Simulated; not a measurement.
# Relaxation around P on the Sn site in SnP₂O₇

P on the Sn site in SnP₂O₇, a crystal with space group P1̄: charge state +1, in a supercell of 80 atoms. The atoms were relaxed with PBEsol.

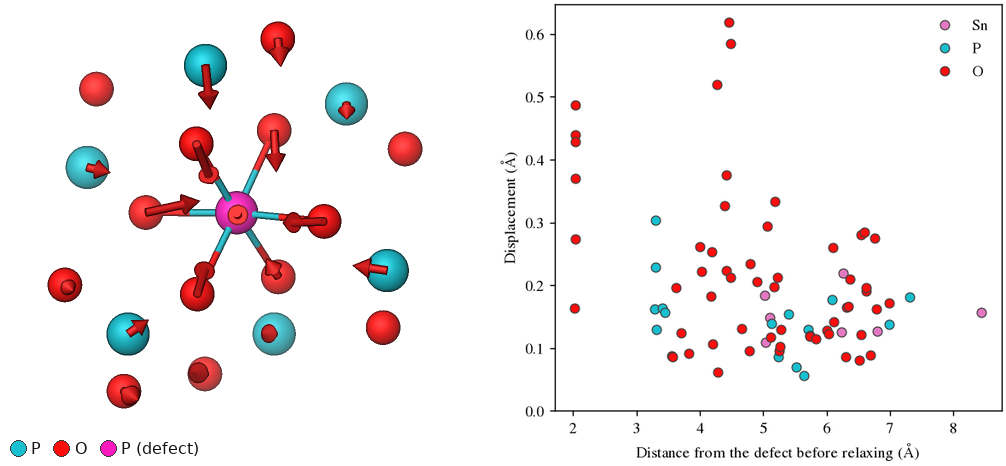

Left: the surroundings of the defect before relaxing, with arrows 3 times as long as the displacements. Right: how far each other atom moves.

The nearest neighbours of the P atom are six O. Their distance from it shrinks from 2.04 to 1.73 Å on average. P itself leaves the site's centre by 0.19 Å. The largest displacement of another atom is 0.62 Å; beyond 5.0 Å, half the shortest distance between a defect and its periodic image, no atom moves by more than 0.34 Å.

The run (relaxation of atoms, PBEsol, Sn7P17O56, 80 atoms, charge +1, k-mesh 1×1×1, cutoff 420 eV) took 4.6 min on 4 threads of AMD EPYC 7R32 (Zen 2), shared host.
